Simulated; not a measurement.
# LiNbO3: interstitial F, part 3 of 4

What does interstitial F do to the electrons of LiNbO3? The defect is relaxed in a supercell and its densities are compared with the perfect crystal's.

DFT PBE, scalar-relativistic, plane waves, PAW. Earlier steps stand in the parts before.

## 4. The neutral defect

Contents of input.yaml:

```yaml
crystal:
  lattice:
    - [-5.1378, -2.96631, 4.499567]
    - [5.1378, -2.96631, 4.499567]
    - [0.0, 5.93262, 4.499567]
  atoms:
    - { symbol: Li, position: [0.2133693209, 0.2068153743, 0.210299323] }
    - { symbol: Li, position: [0.713491293, 0.7180931423, 0.2167849159] }
    - { symbol: Li, position: [0.715621592, 0.2193222823, 0.7146620535] }
    - { symbol: Li, position: [0.2260292804, 0.7138858283, 0.7067572237] }
    - { symbol: Li, position: [0.7134867281, 0.2100388965, 0.2094091159] }
    - { symbol: Li, position: [0.2162231798, 0.7256382245, 0.2296888186] }
    - { symbol: Li, position: [0.210144423, 0.2199106381, 0.7166579089] }
    - { symbol: Li, position: [0.7131459425, 0.7113771014, 0.7116268827], spin: 0.2 }
    - { symbol: Nb, position: [-0.0078369284, -0.0086752284, -0.0125910856] }
    - { symbol: Nb, position: [0.4882531254, 0.4892958037, -0.0037605846] }
    - { symbol: Nb, position: [0.492906132, -0.0043186658, 0.4942456282] }
    - { symbol: Nb, position: [-0.004986866, 0.4999026981, 0.4893769999] }
    - { symbol: Nb, position: [0.4919179565, -0.003804381, -0.0077535581] }
    - { symbol: Nb, position: [-0.0032742574, 0.4927514314, -0.0024264706] }
    - { symbol: Nb, position: [-0.0068022421, 0.0054363038, 0.4892857018] }
    - { symbol: Nb, position: [0.4938380142, 0.4919026251, 0.4960142787] }
    - { symbol: O, position: [0.5736015266, 0.4394789214, 0.2639909971] }
    - { symbol: O, position: [0.0797348772, 0.9648730965, 0.2495879255] }
    - { symbol: O, position: [0.0790703548, 0.4687171328, 0.7539272603] }
    - { symbol: O, position: [0.5797803789, 0.9453917976, 0.7595380742] }
    - { symbol: O, position: [0.753871627, 0.0914987515, 0.455317743] }
    - { symbol: O, position: [0.2585575322, 0.5872909318, 0.4543704697] }
    - { symbol: O, position: [0.2574699744, 0.0878731119, 0.9501553064] }
    - { symbol: O, position: [0.7465928022, 0.5436616127, 0.9750253905] }
    - { symbol: O, position: [0.9532410599, 0.2555037956, 0.0696504584] }
    - { symbol: O, position: [0.4512087132, 0.7535269328, 0.0881921173], spin: 0.14 }
    - { symbol: O, position: [0.4479962439, 0.2577713405, 0.5890151756] }
    - { symbol: O, position: [0.9475061806, 0.7665691885, 0.5470339144] }
    - { symbol: O, position: [0.2533142858, 0.4377440924, 0.0880371084] }
    - { symbol: O, position: [0.7552272807, 0.9648675243, 0.0941261345] }
    - { symbol: O, position: [0.7594758999, 0.4562942954, 0.5817738877] }
    - { symbol: O, position: [0.2549132985, 0.952755577, 0.5793030977] }
    - { symbol: O, position: [0.4462185526, 0.0794140464, 0.2596841579] }
    - { symbol: O, position: [0.9546074094, 0.5917677163, 0.2488808303] }
    - { symbol: O, position: [0.9600719683, 0.0995407369, 0.7535434678], spin: 0.2 }
    - { symbol: O, position: [0.4537201981, 0.5810960002, 0.760563555] }
    - { symbol: O, position: [0.085300264, 0.266624654, 0.4419041722] }
    - { symbol: O, position: [0.5798124188, 0.7586424116, 0.4509657071] }
    - { symbol: O, position: [0.5750592771, 0.2510330227, 0.9487996322] }
    - { symbol: O, position: [0.1565359592, 0.7638745246, 0.9639339141], spin: 0.57 }
    - { symbol: F, position: [0.9026773333, 0.7803741692, 0.8612021238], spin: 0.13 }
magnetization:
  spin_polarized: true
basis:
  ecutwfc: 420
  fft_grid_basis: typed
kpoints:
  mp_grid: { grid: [3, 3, 3] }
hamiltonian:
  xc: pbe
  pseudopotentials: { kind: paw }
scf:
  occupations: { method: gaussian, width: 0.05 }
output:
  forces: true
  stress: false
  eigenvalues: true
  bader: true
  write_density: true
  volumetric_format: npy
  populations: true
```

Launch:

```
$ dft run input.yaml --threads 4 --pin off --max-ram 10240MiB --backend cpu --events-out ev --progress --plain --runs-dir out
```

The log of the run:

```text
Warning: RAYON_NUM_THREADS=4 ignored (pool sized by the plan → 4); use --threads N
Engine: dft, aarch64-unknown-linux-gnu
Pseudopotentials: kind: paw
Pseudopotential: Li, paw, valence charge 3, recommended cutoff 420 eV (normal), Li.paw
Pseudopotential: Nb, paw, valence charge 13, recommended cutoff 420 eV (normal), Nb.paw
Pseudopotential: O, paw, valence charge 6, recommended cutoff 420 eV (normal), O.paw
Pseudopotential: F, paw, valence charge 7, recommended cutoff 420 eV (normal), F.paw
Functional definition: PBE
  parameter kappa = 0.804
  parameter beta = 0.06672455060314922
  exchange = pbe_x(kappa = kappa, mu = beta*pi^2/3)
  correlation = pbe_c(beta = beta)
Crystal: 41 atoms, lattice volume = 411.449 Å³
Basis set: ecut = 420 eV, 8037 PW (Γ), exchange–correlation on 100×100×100 points (8 copies of the dense FFT grid, shifted against one another)
Bands: 182, of which v1, the nominal top of the filled ones, is band 140 counted from 1 (139 counted from 0)
Symmetry: 1 space group operations
Space group: P1 (ITA 1), of the structure as read, at distance tolerance 7.4e-5 Å
Magnetic group: BNS 1.1 (UNI 1), of the structure as read, at distance tolerance 7.4e-5 Å
k-points: 14 of 27 (time reversal used)
Non-local potential: Li, projectors of the file, l = 0: 3, l = 1: 2, l = 2: 1
Non-local potential: Nb, projectors of the file, l = 0: 3, l = 1: 2, l = 2: 2, l = 3: 1
Non-local potential: O, projectors of the file, l = 0: 2, l = 1: 2, l = 2: 1
Non-local potential: F, projectors of the file, l = 0: 2, l = 1: 2, l = 2: 1
PAW form: soft (Blöchl's): semilocal exchange-correlation on the pseudo side does not see the compensation charge
PAW one-centre angular grid: Li, 110 points (default); XC on 64 Gauss nodes
PAW one-centre angular grid: Nb, 590 points (default); XC on 64 Gauss nodes
PAW one-centre angular grid: O, 110 points (default); XC on 64 Gauss nodes
PAW one-centre angular grid: F, 110 points (default); XC on 64 Gauss nodes
Initial density: superposition of atomic densities (chi_scale 0.1, normalization cell, long waves kept (reshape's long-wave potential 0.31 eV rms))
Starting moments: Σ|m| = 1.24 μB on 5 of 41 sites
Initial wavefunctions: pseudopotential atomic-orbital guess
Functional: x = pbe(κ = 0.804, μ = 0.2195149727645171), c = pbe(β = 0.06672455060314922)
SCF iter   1: F=—  HF=-52530.338868 eV  |F-HF|=—  |Δ(HF+E_count)|=         —  Δρ=6.31e-2 (↑5.67e-2 ↓6.31e-2)  dr2=6.77e1  dr2_m=3.67e-1  M=1.000 μB ∫|m|=1.130 μB  β_m=0.30  ethr=3.10e-3  ⟨swp⟩=6.0  Hψ=19643  notcnv=0  defer=191
Mixer restart at iter 1: flushing history
preconditioner: auto → Resta (q_TF=auto, 2.557 Å⁻¹)  ε∞=5.1  [insulator: Δε(μ)=0.612 eV  Ē_g=12.748 eV  σ=0.050 eV  W_gap=1.00  n_scr=110 (ndim 8)  ℏωp=25.8 eV  f_vac=0.000  D(μ)=0.00/eV (n_scr^D=0)  ε∞_Penn≈5.1]
spin=Collinear: Resta preconditioning applied to the charge; magnetization (m = ρ↑ − ρ↓) channel mixes plain (no charge-response kernel on spin).
SCF iter   2: F=—  HF=-52520.036343 eV  |F-HF|=—  |Δ(HF+E_count)|=    1.03e1  Δρ=3.00e-2 (↑2.57e-2 ↓3.00e-2)  dr2=1.50e1  dr2_m=2.26e-1  M=1.000 μB ∫|m|=1.113 μB  β_m=0.40  ethr=3.10e-3  ⟨swp⟩=3.5  Hψ=8947  notcnv=0  defer=989
SCF iter   3: F=—  HF=-52520.151658 eV  |F-HF|=—  |Δ(HF+E_count)|=   1.15e-1  Δρ=1.59e-2 (↑1.50e-2 ↓1.59e-2)  dr2=2.69e0  dr2_m=5.65e-2  M=1.000 μB ∫|m|=1.089 μB  β_m=0.68  ethr=3.10e-3  ⟨swp⟩=2.1  Hψ=8873  notcnv=0  defer=989
SCF iter   4: F=—  HF=-52521.750804 eV  |F-HF|=—  |Δ(HF+E_count)|=    1.60e0  Δρ=4.53e-3 (↑4.47e-3 ↓4.53e-3)  dr2=2.51e-1  dr2_m=7.96e-3  M=1.000 μB ∫|m|=1.090 μB  β_m=0.69  ethr=9.65e-4  ⟨swp⟩=2.9  Hψ=9021  notcnv=0  defer=976
SCF iter   5: F=—  HF=-52521.756105 eV  |F-HF|=—  |Δ(HF+E_count)|=   5.30e-3  Δρ=2.92e-3 (↑2.41e-3 ↓2.92e-3)  dr2=9.82e-2  dr2_m=4.35e-3  M=1.000 μB ∫|m|=1.094 μB  β_m=0.67  ethr=9.01e-5  ⟨swp⟩=2.0  Hψ=7918  notcnv=0  defer=976
SCF iter   6: F=—  HF=-52521.759840 eV  |F-HF|=—  |Δ(HF+E_count)|=   3.73e-3  Δρ=1.41e-3 (↑6.65e-4 ↓1.41e-3)  dr2=1.35e-2  dr2_m=1.72e-3  M=1.000 μB ∫|m|=1.096 μB  β_m=0.70  ethr=3.52e-5  ⟨swp⟩=2.2  Hψ=7136  notcnv=0  defer=976
SCF iter   7: F=—  HF=-52521.762176 eV  |F-HF|=—  |Δ(HF+E_count)|=   2.34e-3  Δρ=4.16e-4 (↑4.09e-4 ↓4.16e-4)  dr2=2.73e-3  dr2_m=1.70e-4  M=1.000 μB ∫|m|=1.098 μB  β_m=0.78  ethr=4.85e-6  ⟨swp⟩=2.0  Hψ=7896  notcnv=0  defer=976
SCF iter   8: F=—  HF=-52521.762468 eV  |F-HF|=—  |Δ(HF+E_count)|=   2.92e-4  Δρ=2.29e-4 (↑2.15e-4 ↓2.29e-4)  dr2=7.74e-4  dr2_m=6.74e-6  M=1.000 μB ∫|m|=1.099 μB  β_m=0.72  ethr=9.78e-7  ⟨swp⟩=2.0  Hψ=8666  notcnv=0  defer=976
SCF iter   9: F=—  HF=-52521.762471 eV  |F-HF|=—  |Δ(HF+E_count)|=   2.83e-6  Δρ=1.01e-4 (↑7.89e-5 ↓1.01e-4)  dr2=1.21e-4  dr2_m=4.44e-6  M=1.000 μB ∫|m|=1.099 μB  β_m=0.72  ethr=2.78e-7  ⟨swp⟩=2.0  Hψ=7294  notcnv=0  defer=976
SCF iter  10: F=—  HF=-52521.762488 eV  |F-HF|=—  |Δ(HF+E_count)|=   1.72e-5  Δρ=5.27e-5 (↑3.47e-5 ↓5.27e-5)  dr2=2.70e-5  dr2_m=1.52e-6  M=1.000 μB ∫|m|=1.099 μB  β_m=0.76  ethr=4.34e-8  ⟨swp⟩=2.0  Hψ=7646  notcnv=0  defer=976
SCF iter  11: F=—  HF=-52521.762548 eV  |F-HF|=—  |Δ(HF+E_count)|=   5.99e-5  Δρ=1.35e-5 (↑1.30e-5 ↓1.35e-5)  dr2=3.20e-6  dr2_m=9.08e-8  M=1.000 μB ∫|m|=1.099 μB  β_m=0.83  ethr=9.67e-9  ⟨swp⟩=2.0  Hψ=8390  notcnv=0  defer=976
SCF iter  12: F=—  HF=-52521.762550 eV  |F-HF|=—  |Δ(HF+E_count)|=   1.86e-6  Δρ=1.02e-5 (↑9.39e-6 ↓1.02e-5)  dr2=1.46e-6  dr2_m=2.61e-8  M=1.000 μB ∫|m|=1.099 μB  β_m=0.75  ethr=1.15e-9  ⟨swp⟩=2.0  Hψ=7868  notcnv=0  defer=976
SCF iter  13: F=—  HF=-52521.762550 eV  |F-HF|=—  |Δ(HF+E_count)|=   8.53e-9  Δρ=4.19e-6 (↑4.09e-6 ↓4.19e-6)  dr2=2.48e-7  dr2_m=5.69e-9  M=1.000 μB ∫|m|=1.099 μB  β_m=0.72  ethr=5.23e-10  ⟨swp⟩=2.0  Hψ=7607  notcnv=0  defer=976
SCF iter  14: F=-52521.762550 eV  HF=-52521.762550 eV  |F-HF|=4.54e-9  |Δ(HF+E_count)|=   1.34e-8  Δρ=1.40e-6 (↑1.26e-6 ↓1.40e-6)  dr2=2.95e-8  dr2_m=3.60e-10  M=1.000 μB ∫|m|=1.099 μB  ethr=3.58e-11  ⟨swp⟩=10.2  Hψ=23450  notcnv=0
SCF 1 converged in 14 iterations: F = -52521.762550 eV  dr2 = 2.95e-8
SCF converged after 14 iterations
Magnetization: 1.0000 μB (140.0000 up, 139.0000 down)
Absolute magnetization: 1.1004 μB (∫|ρ↑−ρ↓|, with the PAW one-centre terms)
Spin contamination: 0.0040 ħ² per cell (⟨S²⟩ above its minimum at these occupations)
Per-site moments (μB) at R_I (Å): [(-1.5931309045882422e-5, 0.7985141613813436), (0.0008311149892293212, 0.822746457140429), (-1.8698461178872126e-5, 0.8282864634020328), (-0.0006211363655990581, 0.8124611191154083), (7.045193916808638e-5, 0.8275312290280225), (0.00034048134874536837, 0.8055978948350845), (-1.7676404910375298e-5, 0.8224852641208956), (0.0007916261898323359, 0.8009290243551708), (-0.005526372417981076, 0.7854824455929309), (-0.0011295729494326483, 0.7744128324448575), (1.6956353215994133e-6, 0.7709678972550503), (-0.0002787849354302371, 0.7737410519322448), (0.002499506085953405, 0.7721742453077184), (-0.000782038972928625, 0.7674023485216335), (-5.3191612068362315e-5, 0.7644948563971758), (-2.5854406300346276e-5, 0.7644142674143278), (0.003359270798254053, 0.7644142674143278), (0.006820804757635873, 0.7842798117927356), (0.00791611300710533, 0.7841265023146476), (0.006607461561667893, 0.7721742453077184), (0.00023608745730312956, 0.7792493181564841), (0.0006070936667713123, 0.780672446231134), (0.007494493074993693, 0.7749750116473069), (0.009347629587800813, 0.7823429060862577), (0.0146337742466587, 0.7674023485216335), (0.14354165776509795, 0.8015096730023368), (0.0006418496155670087, 0.777666370876243), (0.0026355777541028328, 0.7644948563971758), (0.00037751327774681166, 0.7826198606832895), (0.008028292341622117, 0.78991162530745), (0.0006968760370638147, 0.779652919439447), (0.0005916533244726779, 0.7795157727274075), (0.0005904759692166662, 0.7709678972550503), (0.0014811326632865939, 0.7912992908415994), (0.00029538887092365795, 0.7854824455929309), (0.0008677827772881637, 0.7744128324448575), (0.00026090139199637954, 0.7737410519322448), (0.0025623152198269556, 0.7786366636804192), (0.002451601979562313, 0.7846679843234157), (0.5748625280397601, 0.8279088015638193), (0.12926874500207294, 0.8009290243551708)]
Free energy (F): -52521.762550 eV
Harris-Foulkes:  -52521.762550 eV  (|F-HF|=4.54e-9)
Internal energy: -52521.762550 eV  (E = F + TS)
E sigma→0 (E₀):  -52521.762550 eV
Fermi energy:    8.515707 eV
--- Per-component energies (eV) ---
  E_band       = -1931.282397
  E_kinetic    = 7775.258742
  E_local      = -16879.379789  (includes V_loc(G=0)·N_el)
  E_nonlocal   = 1876.742693
  E_hartree    = 5682.555884
  E_xc         = -3357.565337
  E_vxc        = -4197.242337  (∫ρ·V_xc dr)
  E_paw        = -28738.747497  (= ΣΔE_a)
  E_vpaw       = -1871.833921  (= ΣTr[D̂ρ^β])
  E_aug_tail   = 0.061591  (compensation charges beyond the density's cutoff)
  E_ewald      = -18880.688837
  E_smearing   = -0.000000  (= −TS)
  E_closure    = -0.000000  (closes the sum)
  Σ components = -52521.762550   (vs F -52521.762550, Δ=0.00e0)
--- Forces (eV/Å), atoms counted from 1 ---
  atom   1  Li     0.00107469    -0.00479573     0.00040031
  atom   2  Li     0.00013173     0.00114363     0.00240762
  atom   3  Li    -0.00334482    -0.00062598    -0.00103318
  atom   4  Li    -0.00071987    -0.00102209    -0.00060083
  atom   5  Li    -0.00030811    -0.00123962     0.00025183
  atom   6  Li    -0.00402089     0.00580306     0.00010149
  atom   7  Li    -0.00005111    -0.00031994     0.00272926
  atom   8  Li     0.00321322    -0.00187643    -0.00582781
  atom   9  Nb     0.02249973    -0.02040686    -0.00433663
  atom  10  Nb    -0.00964371     0.00435500    -0.02677803
  atom  11  Nb     0.00346826    -0.00220890     0.01788654
  atom  12  Nb     0.01069227    -0.00608655     0.01139685
  atom  13  Nb     0.01113077    -0.02250418     0.01333239
  atom  14  Nb    -0.02590048     0.00877220    -0.00594808
  atom  15  Nb     0.01286559     0.03220784     0.00749798
  atom  16  Nb     0.00187271     0.02875849    -0.00384860
  atom  17  O     -0.00884762    -0.02465856    -0.01402127
  atom  18  O     -0.00479463     0.00217069     0.00748096
  atom  19  O      0.00377401     0.00302469     0.00389766
  atom  20  O      0.00474525     0.02989890     0.02221516
  atom  21  O     -0.01839605    -0.00703649     0.01151627
  atom  22  O      0.00889785     0.00324979    -0.01033740
  atom  23  O     -0.02556025    -0.00387238     0.01401185
  atom  24  O     -0.00347881     0.00408642     0.00140998
  atom  25  O      0.01442955    -0.00967103     0.01155518
  atom  26  O     -0.00179059    -0.00239821     0.00882276
  atom  27  O      0.00900971    -0.00637954     0.00538178
  atom  28  O      0.00028459    -0.00548854     0.00207839
  atom  29  O      0.00325689    -0.00697638     0.00030982
  atom  30  O      0.01050923     0.00607982    -0.01299887
  atom  31  O     -0.00994529    -0.01005985     0.01157962
  atom  32  O      0.01599446     0.01671153    -0.01958793
  atom  33  O      0.00839375    -0.02914475    -0.02069482
  atom  34  O      0.00241234     0.00810049     0.00224123
  atom  35  O     -0.00587568    -0.00324858    -0.00671712
  atom  36  O      0.00249681     0.01007161     0.00717363
  atom  37  O      0.00089889    -0.00087901    -0.00245430
  atom  38  O     -0.01972437    -0.00185434    -0.00821632
  atom  39  O      0.00300707     0.01027821    -0.00522575
  atom  40  O     -0.00943521    -0.00290699    -0.00319974
  atom  41  F     -0.00322343     0.00097765    -0.01385597
  max |Σ_I F_I| component: 2.91e-5 eV/Å
--- Band table (eV; the first three rows and the last of 28) ---
  k-point 0 ↑: bands = ["-46.5057", "-46.3651", "-46.2784", "-46.2401", "-46.1594", "-46.1486", "-46.1309", "-46.1182", "-34.6056", "-34.6043", "-34.5465", "-34.4980", "-34.4867", "-34.4515", "-34.4284", "-34.1768", "-22.8238", "-22.7456", "-22.6906", "-22.6569", "-22.6176", "-22.6141", "-22.5742", "-22.5583", "-22.5515", "-22.5273", "-22.4999", "-22.4938", "-22.4641", "-22.4224", "-22.4154", "-22.3797", "-22.3454", "-22.3356", "-22.3323", "-22.3111", "-22.2910", "-22.2680", "-22.2517", "-22.2301", "-14.3289", "-9.3336", "-8.9917", "-8.8163", "-8.7880", "-8.5916", "-8.5460", "-8.4929", "-8.4503", "-8.4145", "-8.3823", "-8.3425", "-8.2747", "-8.1084", "-7.6548", "-7.6240", "-7.5787", "-7.5247", "-7.4972", "-7.4785", "-7.4544", "-7.4153", "-7.3599", "-7.2902", "-7.2160", "2.5134", "2.7199", "2.9837", "3.2017", "3.2604", "3.3147", "3.3313", "3.3603", "3.4055", "3.4393", "3.4468", "3.5282", "3.5730", "3.5973", "3.6286", "3.6920", "3.7615", "3.9470", "4.0530", "4.5315", "4.6180", "4.8594", "5.0064", "5.0213", "5.1525", "5.2159", "5.2855", "5.3239", "5.5307", "5.5537", "5.6217", "5.6824", "5.7612", "5.8065", "5.8781", "5.8968", "5.9575", "5.9600", "6.0817", "6.1131", "6.1695", "6.2368", "6.3441", "6.4405", "6.5589", "6.5690", "6.6997", "6.7405", "6.7932", "6.7992", "6.8327", "6.9215", "6.9581", "7.0486", "7.0977", "7.1524", "7.1869", "7.2052", "7.2287", "7.2597", "7.2842", "7.2992", "7.3411", "7.3622", "7.3997", "7.4274", "7.4573", "7.4876", "7.6240", "7.6482", "7.7019", "7.7334", "7.8482", "7.9154", "8.1285", "11.3691", "11.4926", "11.5876", "11.6030", "11.8005", "11.8722", "11.9117", "12.0867", "12.2825", "12.3624", "12.3995", "12.4954", "12.5401", "12.6153", "12.7867", "12.9088", "13.0129", "13.1154", "13.1791", "13.2791", "13.3478", "13.4083", "13.4548", "13.6515", "14.8845", "15.5442", "15.5791", "15.7137", "15.7650", "15.7857", "15.8764", "16.0470", "16.1161", "16.2623", "16.3630", "16.4832", "17.1608", "17.5340", "17.9578", "18.0682", "18.2773", "18.5190"]
[... 3 lines left out ...]
--- Löwdin populations: 41 sites ---
  site symbol       q [e]    m [muB]
     0     Li      2.2681    -0.0001
     1     Li      2.2631    -0.0000
     2     Li      2.2621    -0.0001
     3     Li      2.2691    -0.0017
     4     Li      2.2632    -0.0001
     5     Li      2.2672    -0.0015
     6     Li      2.2652    -0.0002
     7     Li      2.2664    -0.0000
     8     Nb     11.4324    -0.0189
     9     Nb     11.4766    -0.0051
    10     Nb     11.4798    -0.0002
    11     Nb     11.4755    -0.0008
    12     Nb     11.4690     0.0019
    13     Nb     11.4717    -0.0066
    14     Nb     11.4854    -0.0007
    15     Nb     11.4868    -0.0003
    16      O      6.6631     0.0039
    17      O      6.6937     0.0075
    18      O      6.6901     0.0094
    19      O      6.6758     0.0071
    20      O      6.6925     0.0003
    21      O      6.7065     0.0007
    22      O      6.6776     0.0079
    23      O      6.6184     0.0103
    24      O      6.6202     0.0176
    25      O      6.6794     0.1593
    26      O      6.6944     0.0008
    27      O      6.6151     0.0031
    28      O      6.6919     0.0006
    29      O      6.7148     0.0090
    30      O      6.6965     0.0008
    31      O      6.6935     0.0008
    32      O      6.6771     0.0007
    33      O      6.6969     0.0018
    34      O      6.7055     0.0002
    35      O      6.6964     0.0011
    36      O      6.6845     0.0003
    37      O      6.6970     0.0028
    38      O      6.6724     0.0029
    39      O      6.5515     0.6588
    40      F      7.4032     0.1323
  spilling = 0.005342 (of n_electrons = 279.000000)
--- Bader charges: 41 sites ---
  site symbol  charge [e]  shift [e]    m [muB]
     0     Li      0.8895     0.0010     0.0000
     1     Li      0.8951     0.0008     0.0007
     2     Li      0.8945     0.0008     0.0000
     3     Li      0.8924     0.0008    -0.0006
     4     Li      0.8939     0.0009     0.0000
     5     Li      0.8926     0.0009     0.0000
     6     Li      0.8938     0.0008     0.0000
     7     Li      0.8986     0.0008     0.0005
     8     Nb      2.7862     0.0035    -0.0108
     9     Nb      2.7709     0.0054    -0.0026
    10     Nb      2.7572     0.0056     0.0000
    11     Nb      2.7657     0.0051    -0.0005
    12     Nb      2.7621     0.0051     0.0048
    13     Nb      2.7544     0.0056    -0.0013
    14     Nb      2.7526     0.0056    -0.0002
    15     Nb      2.7549     0.0059     0.0000
    16      O     -1.1928     0.0026     0.0038
    17      O     -1.2132     0.0019     0.0068
    18      O     -1.2145     0.0018     0.0086
    19      O     -1.2014     0.0023     0.0074
    20      O     -1.2198     0.0020     0.0002
    21      O     -1.2288     0.0021     0.0006
    22      O     -1.1893     0.0022     0.0080
    23      O     -1.1558     0.0022     0.0104
    24      O     -1.1587     0.0027     0.0167
    25      O     -1.1635     0.0012     0.1611
    26      O     -1.2195     0.0021     0.0007
    27      O     -1.1510     0.0026     0.0028
    28      O     -1.2137     0.0020    -0.0002
    29      O     -1.2173     0.0017     0.0092
    30      O     -1.2235     0.0020     0.0008
    31      O     -1.2211     0.0020     0.0004
    32      O     -1.2047     0.0024     0.0006
    33      O     -1.2259     0.0017     0.0011
    34      O     -1.2153     0.0018     0.0000
    35      O     -1.2216     0.0022     0.0005
    36      O     -1.2160     0.0022     0.0003
    37      O     -1.2193     0.0020     0.0030
    38      O     -1.2061     0.0020     0.0030
    39      O     -0.8895     0.0005     0.6296
    40      F     -0.6719     0.0003     0.1343
  estimated error of the sums over rays = 7.1e-4 e
```

Run time: 7.9 min. Hardware: 4 threads of Arm Neoverse N1, shared host; peak memory 2.6 GiB.

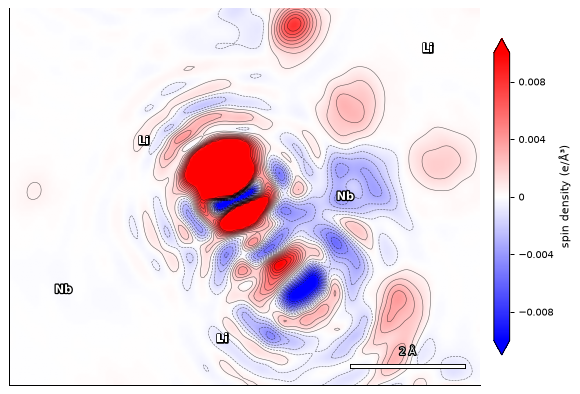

Spin density (up less down): a map on a plane through the defect site (centre) and two of its neighbours.

*What does the spin density show?*

- The supercell carries 1.0 μB.
- The unpaired spin is localised: about 80 % lies on the atoms within 3.2 Å of the site, which are 30 % of all atoms; mostly on one O atom 2.1 Å from the site (60 %), one O atom 3.9 Å from the site (15 %) and the F atom at the site (15 %).

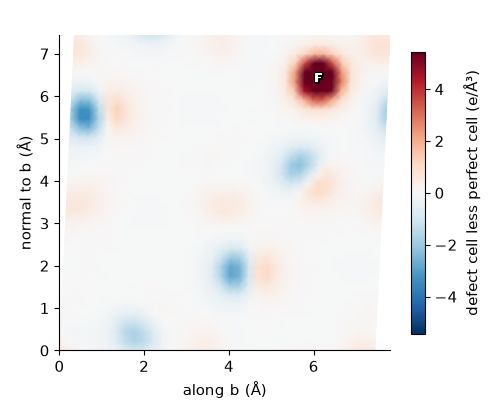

Density of the defect cell less that of the perfect one in a lattice plane of the grid's cell (edges 7.45 and 7.45 Å, at 0.903 of the third edge), which holds F; moved atoms show as pairs of gain and loss.

(Part 3 of 4 ends here.)
